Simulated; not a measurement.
# AlGeBN: what a guessed cell relaxes into, part 2 of 3

Where does this trial cell of AlGeBN go when cell and atoms are let free?

DFT PBE, scalar-relativistic, plane waves, PAW. Earlier steps stand in the parts before.

### 3 Coarse relaxation

File input.yaml:

```yaml
crystal:
  lattice:
    - [3.78886797, 0.0, 0.0]
    - [-1.89443399, 3.28125591, 0.0]
    - [0.0, 0.0, 4.37815935]
  atoms:
    - { symbol: Al, position: [0.66666667, 0.33333333, 0.42438] }
    - { symbol: Ge, position: [0.33333333, 0.66666667, 1.2e-05] }
    - { symbol: B, position: [0.0, 0.0, 0.56510597] }
    - { symbol: "N", position: [0.0, 0.0, 0.92930102] }
basis:
  ecutwfc: 420
kpoints:
  mp_grid: { grid: [6, 6, 4] }
hamiltonian:
  xc: pbe
scf:
  occupations: { method: gaussian, width: 0.1 }
  lower_state_search: "off"
output:
  forces: true
  stress: true
  eigenvalues: true
relax:
  adjacent_minimum: "off"
  f_tol: 0.04
  max_steps: 70
  cell: { stress_tol: 0.4 }
```

The run is started by

```bash
$ dft run input.yaml --threads 1 --pin off --max-ram 2048MiB --backend cpu --events-out ev --progress --plain --runs-dir out
```

What it wrote:

```text
Warning: RAYON_NUM_THREADS=1 ignored (pool sized by the plan → 1); use --threads N
Engine: dft, aarch64-unknown-linux-gnu
Pseudopotentials: kind: paw
Pseudopotential: Al, paw, valence charge 3, recommended cutoff 420 eV (normal), Al.paw
Pseudopotential: Ge, paw, valence charge 14, recommended cutoff 420 eV (normal), Ge.paw
Pseudopotential: B, paw, valence charge 3, recommended cutoff 420 eV (normal), B.paw
Pseudopotential: N, paw, valence charge 5, recommended cutoff 420 eV (normal), N.paw
Functional definition: PBE
  parameter kappa = 0.804
  parameter beta = 0.06672455060314922
  exchange = pbe_x(kappa = kappa, mu = beta*pi^2/3)
  correlation = pbe_c(beta = beta)
Crystal: 4 atoms, lattice volume = 54.430 Å³
Basis set: ecut = 420 eV, 1083 PW (Γ), exchange–correlation on 54×54×60 points (8 copies of the dense FFT grid, shifted against one another)
Bands: 17, of which v1, the nominal top of the filled ones, is band 13 counted from 1 (12 counted from 0)
Symmetry: 6 space group operations
Space group: P3m1 (ITA 156), of the structure as read, at distance tolerance 3.8e-5 Å
k-points: 24 of 144 (time reversal used)
Non-local potential: Al, projectors of the file, l = 0: 2, l = 1: 2, l = 2: 1
Non-local potential: Ge, projectors of the file, l = 0: 2, l = 1: 2, l = 2: 3, l = 3: 1
Non-local potential: B, projectors of the file, l = 0: 2, l = 1: 2, l = 2: 1
Non-local potential: N, projectors of the file, l = 0: 2, l = 1: 2, l = 2: 1
PAW form: soft (Blöchl's): semilocal exchange-correlation on the pseudo side does not see the compensation charge
PAW one-centre angular grid: Al, 110 points (default); XC on 64 Gauss nodes
PAW one-centre angular grid: Ge, 590 points (default); XC on 64 Gauss nodes
PAW one-centre angular grid: B, 110 points (default); XC on 64 Gauss nodes
PAW one-centre angular grid: N, 110 points (default); XC on 64 Gauss nodes
Initial density: superposition of atomic densities (neutral atoms: chi_scale 0, normalization atom), corrected by the library's trained network
Initial wavefunctions: pseudopotential atomic-orbital guess
Functional: x = pbe(κ = 0.804, μ = 0.2195149727645171), c = pbe(β = 0.06672455060314922)
SCF iter   1: F=—  HF=-5369.134015 eV  |F-HF|=—  |Δ(HF+E_count)|=         —  Δρ=1.36e-2  dr2=2.22e-1  ethr=1.77e-3  ⟨swp⟩=5.1  Hψ=2098  notcnv=0
preconditioner: auto → Resta (q_TF=auto, 2.396 Å⁻¹)  ε∞=3.3  [insulator: Δε(μ)=0.137 eV  Ē_g=16.538 eV  σ=0.100 eV  W_gap=0.66  n_scr=20 (ndim 8)  ℏωp=25.2 eV  f_vac=0.000  D(μ)=1.72/eV (n_scr^D=8)  ε∞_Penn≈3.3]
SCF iter   2: F=—  HF=-5369.095583 eV  |F-HF|=—  |Δ(HF+E_count)|=   3.84e-2  Δρ=4.92e-3  dr2=3.14e-2  ethr=8.89e-4  ⟨swp⟩=1.0  Hψ=600  notcnv=0  defer=1
preconditioner: auto → Kerker (q_TF=auto, 2.396 Å⁻¹)  [metal: Δε(μ)=0.040 eV  Ē_g=16.461 eV  σ=0.100 eV  W_gap=0.22  n_scr=20 (ndim 8)  ℏωp=25.2 eV  f_vac=0.000  D(μ)=2.45/eV (n_scr^D=20)]
SCF iter   3: F=—  HF=-5369.089624 eV  |F-HF|=—  |Δ(HF+E_count)|=   5.96e-3  Δρ=9.46e-4  dr2=4.52e-4  ethr=1.26e-4  ⟨swp⟩=2.2  Hψ=523  notcnv=0  defer=1
SCF iter   4: F=—  HF=-5369.089565 eV  |F-HF|=—  |Δ(HF+E_count)|=   5.95e-5  Δρ=3.89e-4  dr2=9.97e-5  ethr=1.81e-6  ⟨swp⟩=2.5  Hψ=684  notcnv=0  defer=1
SCF iter   5: F=—  HF=-5369.089535 eV  |F-HF|=—  |Δ(HF+E_count)|=   2.92e-5  Δρ=1.21e-4  dr2=1.29e-5  ethr=3.99e-7  ⟨swp⟩=2.7  Hψ=678  notcnv=0  defer=1
SCF iter   6: F=—  HF=-5369.089534 eV  |F-HF|=—  |Δ(HF+E_count)|=   1.41e-6  Δρ=4.01e-5  dr2=1.73e-6  ethr=5.15e-8  ⟨swp⟩=2.0  Hψ=507  notcnv=0  defer=1
SCF iter   7: F=-5369.089534 eV  HF=-5369.089534 eV  |F-HF|=1.46e-8  |Δ(HF+E_count)|=   2.86e-7  Δρ=6.68e-6  dr2=4.14e-8  ethr=4.00e-10  ⟨swp⟩=4.5  Hψ=1617  notcnv=0
SCF 1 converged in 7 iterations: F = -5369.089534 eV  dr2 = 4.14e-8
relax step   1: F+E_penalty+E_count = -5369.08953367 eV  Δ(F+E_penalty+E_count) = +0.000e0 eV  max|allowed force component| = 2.945e0 eV/Å  Δτ_max = 0.0000 Å  P = -1.764 GPa  Ω = 54.430 Å³  (7 SCF iters, dr2 threshold 1.00e-7 eV, accepted)
Crystal: 4 atoms, lattice volume = 55.773 Å³
Basis set: ecut = 420 eV, 1095 PW (Γ), exchange–correlation on 54×54×60 points (8 copies of the dense FFT grid, shifted against one another)
Initial density: handed on by an earlier stage of this run
Initial wavefunctions: those handed on with the density
iter 1 solved again at ethr=2.47e-4 eV; its pass at ethr=3.10e-3 eV (dr2=6.18e-2 eV) is discarded
SCF iter   1: F=—  HF=-5369.476559 eV  |F-HF|=—  |Δ(HF+E_count)|=         —  Δρ=1.24e-2  dr2=6.19e-2  ethr=2.47e-4  ⟨swp⟩=1.0  Hψ=2491  notcnv=0
preconditioner: auto → Kerker (q_TF=auto, 2.387 Å⁻¹)  [metal: Δε(μ)=0.016 eV  Ē_g=16.473 eV  σ=0.100 eV  W_gap=0.09  n_scr=20 (ndim 8)  ℏωp=24.9 eV  f_vac=0.000  D(μ)=3.39/eV (n_scr^D=22)]
SCF iter   2: F=—  HF=-5369.467557 eV  |F-HF|=—  |Δ(HF+E_count)|=   9.00e-3  Δρ=6.03e-3  dr2=1.50e-2  ethr=2.47e-4  ⟨swp⟩=1.1  Hψ=411  notcnv=0
preconditioner: auto → Resta (q_TF=auto, 2.387 Å⁻¹)  ε∞=5.6  [insulator: Δε(μ)=0.159 eV  Ē_g=9.001 eV  σ=0.100 eV  W_gap=0.52  n_scr=20 (ndim 8)  ℏωp=19.3 eV  f_vac=0.000  D(μ)=3.50/eV (n_scr^D=40)  ε∞_Penn≈5.6]
SCF iter   3: F=—  HF=-5369.464842 eV  |F-HF|=—  |Δ(HF+E_count)|=   2.71e-3  Δρ=6.91e-4  dr2=2.46e-4  ethr=6.01e-5  ⟨swp⟩=2.2  Hψ=528  notcnv=0
SCF iter   4: F=—  HF=-5369.464881 eV  |F-HF|=—  |Δ(HF+E_count)|=   3.93e-5  Δρ=1.47e-4  dr2=9.39e-6  ethr=9.83e-7  ⟨swp⟩=2.6  Hψ=748  notcnv=0
SCF iter   5: F=—  HF=-5369.464879 eV  |F-HF|=—  |Δ(HF+E_count)|=   2.47e-6  Δρ=7.23e-5  dr2=2.63e-6  ethr=3.76e-8  ⟨swp⟩=2.0  Hψ=693  notcnv=0
SCF iter   6: F=-5369.464877 eV  HF=-5369.464877 eV  |F-HF|=1.30e-7  |Δ(HF+E_count)|=   1.84e-6  Δρ=1.95e-5  dr2=2.19e-7  ethr=1.60e-9  ⟨swp⟩=3.1  Hψ=1580  notcnv=0
SCF 2 converged in 6 iterations: F = -5369.464877 eV  dr2 = 2.19e-7
relax step   2: F+E_penalty+E_count = -5369.46487676 eV  Δ(F+E_penalty+E_count) = -3.753e-1 eV  max|allowed force component| = 2.002e0 eV/Å  Δτ_max = 0.0838 Å  P = -1.941 GPa  Ω = 55.773 Å³  energy of the carried Pulay correction = -1.901e-3 eV  (6 SCF iters, dr2 threshold 4.00e-7 eV, accepted)
Crystal: 4 atoms, lattice volume = 55.901 Å³
Basis set: ecut = 420 eV, 1073 PW (Γ), exchange–correlation on 54×54×60 points (8 copies of the dense FFT grid, shifted against one another)
iter 1 solved again at ethr=1.16e-3 eV; its pass at ethr=3.10e-3 eV (dr2=2.90e-1 eV) is discarded
SCF iter   1: F=—  HF=-5369.991179 eV  |F-HF|=—  |Δ(HF+E_count)|=         —  Δρ=2.47e-2  dr2=2.89e-1  ethr=1.16e-3  ⟨swp⟩=1.0  Hψ=2541  notcnv=0
preconditioner: auto → Kerker (q_TF=auto, 2.386 Å⁻¹)  [metal: Δε(μ)=0.069 eV  Ē_g=9.360 eV  σ=0.100 eV  W_gap=0.36  n_scr=20 (ndim 8)  ℏωp=19.2 eV  f_vac=0.000  D(μ)=3.74/eV (n_scr^D=40)]
SCF iter   2: F=—  HF=-5369.933916 eV  |F-HF|=—  |Δ(HF+E_count)|=   5.73e-2  Δρ=1.38e-2  dr2=1.03e-1  ethr=1.15e-3  ⟨swp⟩=2.0  Hψ=503  notcnv=0
SCF iter   3: F=—  HF=-5369.903040 eV  |F-HF|=—  |Δ(HF+E_count)|=   3.09e-2  Δρ=1.75e-3  dr2=2.19e-3  ethr=4.10e-4  ⟨swp⟩=2.2  Hψ=707  notcnv=0
SCF iter   4: F=—  HF=-5369.902986 eV  |F-HF|=—  |Δ(HF+E_count)|=   5.38e-5  Δρ=4.44e-4  dr2=1.84e-4  ethr=8.76e-6  ⟨swp⟩=2.3  Hψ=713  notcnv=0
SCF iter   5: F=—  HF=-5369.903000 eV  |F-HF|=—  |Δ(HF+E_count)|=   1.42e-5  Δρ=2.29e-4  dr2=2.52e-5  ethr=7.37e-7  ⟨swp⟩=2.1  Hψ=695  notcnv=0
SCF iter   6: F=—  HF=-5369.902977 eV  |F-HF|=—  |Δ(HF+E_count)|=   2.33e-5  Δρ=8.93e-5  dr2=5.39e-6  ethr=1.01e-7  ⟨swp⟩=2.0  Hψ=701  notcnv=0
SCF iter   7: F=-5369.902977 eV  HF=-5369.902977 eV  |F-HF|=4.04e-9  |Δ(HF+E_count)|=   6.13e-7  Δρ=1.79e-5  dr2=2.35e-7  ethr=1.60e-9  ⟨swp⟩=3.4  Hψ=1833  notcnv=0
SCF 3 converged in 7 iterations: F = -5369.902977 eV  dr2 = 2.35e-7
relax step   3: F+E_penalty+E_count = -5369.90297729 eV  Δ(F+E_penalty+E_count) = -4.381e-1 eV  max|allowed force component| = 1.255e0 eV/Å  Δτ_max = 0.1496 Å  P = +3.079 GPa  Ω = 55.901 Å³  energy of the carried Pulay correction = -2.080e-3 eV  (7 SCF iters, dr2 threshold 4.00e-7 eV, accepted)
[... from here on, the SCF cycles and remarks between the steps are left out ...]
relax step   4: F+E_penalty+E_count = -5370.26328500 eV  Δ(F+E_penalty+E_count) = -3.603e-1 eV  max|allowed force component| = 1.594e0 eV/Å  Δτ_max = 0.1520 Å  P = +1.647 GPa  Ω = 56.337 Å³  energy of the carried Pulay correction = -2.685e-3 eV  (7 SCF iters, dr2 threshold 4.00e-7 eV, accepted)
relax step   5: F+E_penalty+E_count = -5370.50117659 eV  Δ(F+E_penalty+E_count) = -2.379e-1 eV  max|allowed force component| = 1.246e0 eV/Å  Δτ_max = 0.0367 Å  P = -3.310 GPa  Ω = 55.933 Å³  energy of the carried Pulay correction = -2.124e-3 eV  (6 SCF iters, dr2 threshold 4.00e-7 eV, accepted)
relax step   6: F+E_penalty+E_count = -5370.88455531 eV  Δ(F+E_penalty+E_count) = -3.834e-1 eV  max|allowed force component| = 9.351e-1 eV/Å  Δτ_max = 0.0608 Å  P = -3.090 GPa  Ω = 54.216 Å³  energy of the carried Pulay correction = +3.073e-4 eV  (6 SCF iters, dr2 threshold 4.00e-7 eV, accepted)
relax step   7: F+E_penalty+E_count = -5371.10158999 eV  Δ(F+E_penalty+E_count) = -2.170e-1 eV  max|allowed force component| = 1.435e0 eV/Å  Δτ_max = 0.1263 Å  P = -0.293 GPa  Ω = 50.154 Å³  energy of the carried Pulay correction = +6.378e-3 eV  (8 SCF iters, dr2 threshold 4.00e-7 eV, accepted)
relax step   8: F+E_penalty+E_count = -5371.05058908 eV  Δ(F+E_penalty+E_count) = +5.100e-2 eV  max|allowed force component| = 1.302e0 eV/Å  Δτ_max = 0.0978 Å  P = -1.073 GPa  Ω = 48.045 Å³  energy of the carried Pulay correction = +9.720e-3 eV  (7 SCF iters, dr2 threshold 4.00e-7 eV, rejected (line search))
relax step   9: F+E_penalty+E_count = -5371.18021733 eV  Δ(F+E_penalty+E_count) = -7.863e-2 eV  max|allowed force component| = 2.280e-1 eV/Å  Δτ_max = 0.0678 Å  P = -1.317 GPa  Ω = 50.238 Å³  energy of the carried Pulay correction = +6.249e-3 eV  (8 SCF iters, accepted)
relax step  10: F+E_penalty+E_count = -5371.19553699 eV  Δ(F+E_penalty+E_count) = -1.532e-2 eV  max|allowed force component| = 1.272e-1 eV/Å  Δτ_max = 0.0134 Å  P = +0.888 GPa  Ω = 48.843 Å³  energy of the carried Pulay correction = +8.440e-3 eV  (7 SCF iters, dr2 threshold 4.00e-7 eV, accepted)
relax step  11: F+E_penalty+E_count = -5371.19622455 eV  Δ(F+E_penalty+E_count) = -6.876e-4 eV  max|allowed force component| = 7.108e-2 eV/Å  Δτ_max = 0.0089 Å  P = -0.474 GPa  Ω = 49.358 Å³  energy of the carried Pulay correction = +7.624e-3 eV  (6 SCF iters, dr2 threshold 4.00e-7 eV, accepted)
relax step  12: F+E_penalty+E_count = -5371.19686682 eV  Δ(F+E_penalty+E_count) = -6.423e-4 eV  max|allowed force component| = 4.610e-2 eV/Å  Δτ_max = 0.0023 Å  P = -0.166 GPa  Ω = 49.249 Å³  energy of the carried Pulay correction = +7.796e-3 eV  (5 SCF iters, dr2 threshold 4.00e-7 eV, accepted)
relax step  13: F+E_penalty+E_count = -5371.19699226 eV  Δ(F+E_penalty+E_count) = -1.254e-4 eV  max|allowed force component| = 2.602e-3 eV/Å  Δτ_max = 0.0011 Å  P = -0.016 GPa  Ω = 49.213 Å³  energy of the carried Pulay correction = +7.852e-3 eV  (5 SCF iters, dr2 threshold 1.33e-7 eV, accepted)
relax step  14: F+E_penalty+E_count = -5371.38534330 eV  Δ(F+E_penalty+E_count) = -1.884e-1 eV  max|allowed force component| = 3.399e-1 eV/Å  Δτ_max = 0.0000 Å  P = +3.180 GPa  Ω = 49.213 Å³  stress off target by 8.84e0 GPa  SCF on the basis re-selected at this cell (its energy is not comparable with the rows above)  (8 SCF iters)
relax step  15: F+E_penalty+E_count = -5371.43216994 eV  Δ(F+E_penalty+E_count) = -4.683e-2 eV  max|allowed force component| = 1.145e-1 eV/Å  Δτ_max = 0.0164 Å  P = +1.270 GPa  Ω = 49.781 Å³  energy of the carried Pulay correction = -7.169e-4 eV  (6 SCF iters, dr2 threshold 4.00e-7 eV, accepted)
relax step  16: F+E_penalty+E_count = -5371.43596556 eV  Δ(F+E_penalty+E_count) = -3.796e-3 eV  max|allowed force component| = 2.409e-3 eV/Å  Δτ_max = 0.0080 Å  P = -0.508 GPa  Ω = 50.477 Å³  energy of the carried Pulay correction = -1.695e-3 eV  (6 SCF iters, dr2 threshold 4.00e-7 eV, accepted)
relax step  17: F+E_penalty+E_count = -5371.43690967 eV  Δ(F+E_penalty+E_count) = -9.441e-4 eV  max|allowed force component| = 3.832e-3 eV/Å  Δτ_max = 0.0019 Å  P = -0.011 GPa  Ω = 50.282 Å³  energy of the carried Pulay correction = -1.420e-3 eV  (6 SCF iters, dr2 threshold 4.00e-7 eV, accepted)
iter 1 solved again at ethr=3.90e-8 eV; its pass at ethr=3.10e-3 eV (dr2=9.76e-6 eV) is discarded
SCF iter   1: F=—  HF=-5371.437510 eV  |F-HF|=—  |Δ(HF+E_count)|=         —  Δρ=7.11e-4  dr2=6.62e-6  ethr=3.90e-8  ⟨swp⟩=2.8  Hψ=3064  notcnv=0
preconditioner: auto → none  [insulator: Δε(μ)=0.161 eV  Ē_g=17.636 eV  σ=0.100 eV  W_gap=0.62  n_scr=10 (ndim 8)  ℏωp=26.2 eV  f_vac=0.000  D(μ)=1.11/eV (n_scr^D=2)  ε∞_Penn≈3.2]
SCF iter   2: F=—  HF=-5371.438561 eV  |F-HF|=—  |Δ(HF+E_count)|=   1.05e-3  Δρ=3.55e-4  dr2=1.57e-6  ethr=2.65e-8  ⟨swp⟩=2.0  Hψ=513  notcnv=0
SCF iter   3: F=—  HF=-5371.438956 eV  |F-HF|=—  |Δ(HF+E_count)|=   3.95e-4  Δρ=2.49e-5  dr2=2.67e-7  ethr=6.29e-9  ⟨swp⟩=2.2  Hψ=546  notcnv=0
SCF iter   4: F=—  HF=-5371.438958 eV  |F-HF|=—  |Δ(HF+E_count)|=   1.34e-6  Δρ=6.06e-6  dr2=2.26e-8  ethr=1.07e-9  ⟨swp⟩=2.0  Hψ=528  notcnv=0
iter 5 did not close the SCF: its close was put off for the readings that it lacked (scf_convergence_deferred on its scf_iter line)
SCF iter   5: F=-5371.438958 eV  HF=-5371.438958 eV  |F-HF|=7.59e-10  |Δ(HF+E_count)|=   7.84e-8  Δρ=1.04e-6  dr2=3.52e-10  ethr=9.02e-11  ⟨swp⟩=2.0  Hψ=472  notcnv=0
SCF iter   6: F=-5371.438958 eV  HF=-5371.438958 eV  |F-HF|=7.28e-12  |Δ(HF+E_count)|=  9.31e-10  Δρ=2.55e-7  dr2=2.90e-11  ethr=1.41e-12  ⟨swp⟩=2.0  Hψ=1332  notcnv=0
SCF 18 converged in 6 iterations: F = -5371.438958 eV  dr2 = 2.90e-11
relax step  18: F+E_penalty+E_count = -5371.43895784 eV  Δ(F+E_penalty+E_count) = -2.048e-3 eV  max|allowed force component| = 2.757e-3 eV/Å  Δτ_max = 0.0000 Å  P = +0.046 GPa  Ω = 50.282 Å³  stress off target by 9.56e-2 GPa  SCF on the basis re-selected at this cell (its energy is not comparable with the rows above)  (6 SCF iters)
basis re-selected at this cell: Δ(F+E_penalty+E_count) = -2.048e-3 eV, ΔP = +0.058 GPa vs the last step (what re-selecting the basis moved, of the pressure what is left beyond the Pulay correction that the steps carried, after the strain that the cell walked since its last selection, with what the two solves' SCF thresholds leave and, on support functions, any second-order correction that the steps lacked; it is no measure of the basis error at this ecutwfc). This SCF's stress stands 9.56e-2 GPa from its target on what of the cell is left free (relax.cell.stress_tol is 4.00e-1 GPa) and its largest allowed force component is 2.76e-3 eV/Å (relax.f_tol is 4.00e-2 eV/Å): within both
SCF converged after 6 iterations
Free energy (F): -5371.438958 eV
Harris-Foulkes:  -5371.438958 eV  (|F-HF|=7.28e-12)
Internal energy: -5371.433406 eV  (E = F + TS)
E sigma→0 (E₀):  -5371.436182 eV
Entropy (-TS):   -0.005552 eV (-1.388 meV/atom)
Fermi energy:    9.624673 eV
--- Per-component energies (eV) ---
  E_band       = -119.720121
  E_kinetic    = 310.209117
  E_local      = -3134.823313  (includes V_loc(G=0)·N_el)
  E_nonlocal   = 487.148782
  E_hartree    = 1380.556228
  E_xc         = -206.066378
  E_vxc        = -206.183680  (∫ρ·V_xc dr)
  E_paw        = -2692.646522  (= ΣΔE_a)
  E_vpaw       = -337.184089  (= ΣTr[D̂ρ^β])
  E_aug_tail   = 0.000358  (compensation charges beyond the density's cutoff)
  E_ewald      = -1515.811679
  E_smearing   = -0.005552  (= −TS)
  E_closure    = 0.000000  (closes the sum)
  Σ components = -5371.438958   (vs F -5371.438958, Δ=0.00e0)
--- Forces (eV/Å), atoms counted from 1 ---
  atom   1  Al    -0.00000000     0.00000000    -0.00275717
  atom   2  Ge     0.00000000     0.00000000     0.00163503
  atom   3  B      0.00000000    -0.00000000     0.00267766
  atom   4  N     -0.00000000    -0.00000000    -0.00155484
  max |Σ_I F_I| component: 6.81e-7 eV/Å
--- Stress (GPa, compression-positive) ---
        0.021712      -0.000000       0.000000
       -0.000000       0.021712      -0.000000
        0.000000      -0.000000       0.095633
  P = ⅓ Tr σ = 0.0464 GPa (0.464 kbar)
--- Band table (eV; the first three rows and the last of 24) ---
  k-point 0: bands = ["-15.8930", "-15.8930", "-15.8341", "-15.8103", "-15.8103", "-8.4965", "-1.4947", "-0.3762", "6.0011", "6.1658", "6.1658", "9.3433", "13.2043", "13.2043", "14.8002", "15.2248", "15.2248"]
  k-point 1: bands = ["-15.8930", "-15.8930", "-15.8341", "-15.8103", "-15.8103", "-8.4823", "-2.0845", "0.6739", "4.9189", "6.1715", "6.1715", "10.2845", "13.1018", "13.1018", "14.1213", "15.3250", "15.3250"]
  k-point 2: bands = ["-15.8930", "-15.8930", "-15.8341", "-15.8103", "-15.8103", "-8.4676", "-2.4149", "1.8407", "3.6476", "6.1777", "6.1777", "11.2527", "13.0077", "13.0077", "13.3081", "15.4256", "15.4256"]
  k-point 23: bands = ["-15.9044", "-15.8586", "-15.8356", "-15.8346", "-15.7892", "-6.6917", "0.4046", "1.7744", "2.5952", "4.6036", "5.3135", "5.3251", "9.6512", "10.3593", "10.3621", "12.5109", "14.0858"]
--- Relaxed structure (16 steps of the walk, 15 accepted, 2 SCFs on fresh bases) ---
  F+E_penalty+E_count = -5371.43895784 eV   max|allowed force component| = 2.757e-3 eV/Å   (the final SCF, on the basis selected at the relaxed cell)
  cell:  # Å, volume = 50.2823 Å³
    - [3.1416843887934336, 2.3936599405891953e-9, 1.2113325651389829e-17]
    - [-1.570842196469687, 2.7207784901712713, -2.422665133475055e-17]
    - [1.3997339173407164e-17, -2.4244102619115456e-17, 5.882461823109499]
  atoms:
    - { symbol: Al, position: [0.6666666666666666, 0.33333333333333326, 0.4042122629498459] }
    - { symbol: Ge, position: [0.33333333333333326, 0.6666666666666665, 0.03836859155515917] }
    - { symbol: B, position: [-1.9734745936064136e-27, -2.2431689326783802e-18, 0.6175614557856911] }
    - { symbol: N, position: [2.6577727715259333e-27, 3.020984117029682e-18, 0.858656679709304] }
```

It took 55 s on 1 thread of Arm Neoverse V2, shared host; peak memory 0.34 GiB.

Step by step:

```
step  E - E(step 1) (eV/cell)  largest force component (eV/Å)  pressure (GPa)  volume (Å³)
   1                   0.0000                          2.9445           -1.76        54.43
   2                  -0.3753                          2.0020           -1.94        55.77
   3                  -0.8134                          1.2546            3.08        55.90
   4                  -1.1738                          1.5940            1.65        56.34
   5                  -1.4116                          1.2457           -3.31        55.93
   6                  -1.7950                          0.9351           -3.09        54.22
   7                  -2.0121                          1.4354           -0.29        50.15
   8                  -1.9611                          1.3018           -1.07        48.05
   9                  -2.0907                          0.2280           -1.32        50.24
  10                  -2.1060                          0.1272            0.89        48.84
  11                  -2.1067                          0.0711           -0.47        49.36
  12                  -2.1073                          0.0461           -0.17        49.25
  13                  -2.1075                          0.0026           -0.02        49.21
  14                  -2.2958                          0.3399            3.18        49.21
  15                  -2.3426                          0.1145            1.27        49.78
  16                  -2.3464                          0.0024           -0.51        50.48
  17                  -2.3474                          0.0038           -0.01        50.28
  18                  -2.3494                          0.0028            0.05        50.28
```

Step 1 is the start. Steps 14, 18 each repeat the geometry before them on a plane-wave basis chosen anew, so the energy can jump there without any move. Step 8 was tried and not accepted.

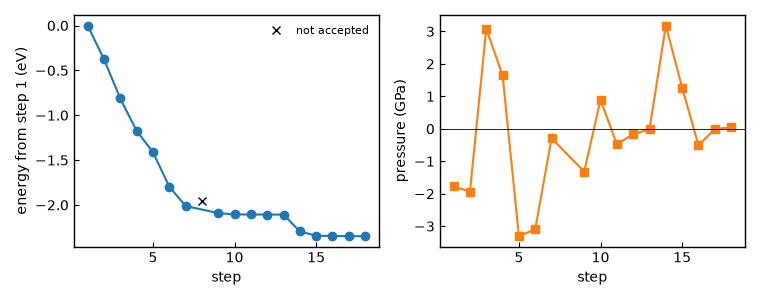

Energy and pressure along the relaxation.

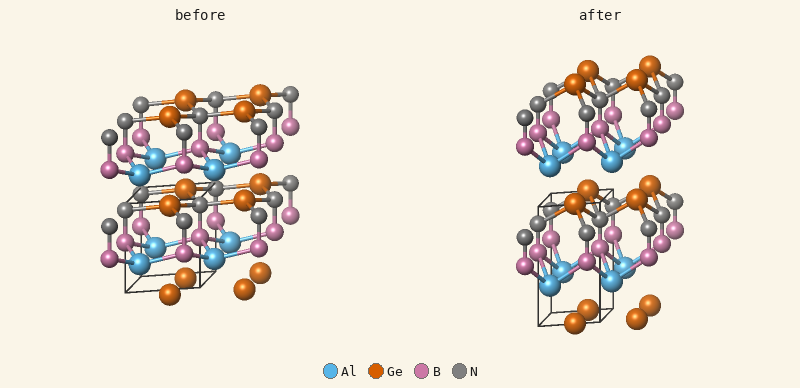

The structure before (left) and after (right) the relaxation, drawn at the same scale.

|  | before | after | change |
| --- | --- | --- | --- |
| a (Å) | 3.789 | 3.142 | -17.1 % |
| b (Å) | 3.789 | 3.142 | -17.1 % |
| c (Å) | 4.378 | 5.882 | +34.4 % |
| volume (Å³/atom) | 13.61 | 12.57 | -7.6 % |
| shortest distance (Å) | 1.595 | 1.418 | -11.1 % |
| space group (0.01 Å) | P3m1 | P3m1 | same |

Forces and stress were held to the start's 6 operations: a distortion of lower symmetry was not tested.

(Continued in part 3 of 3.)
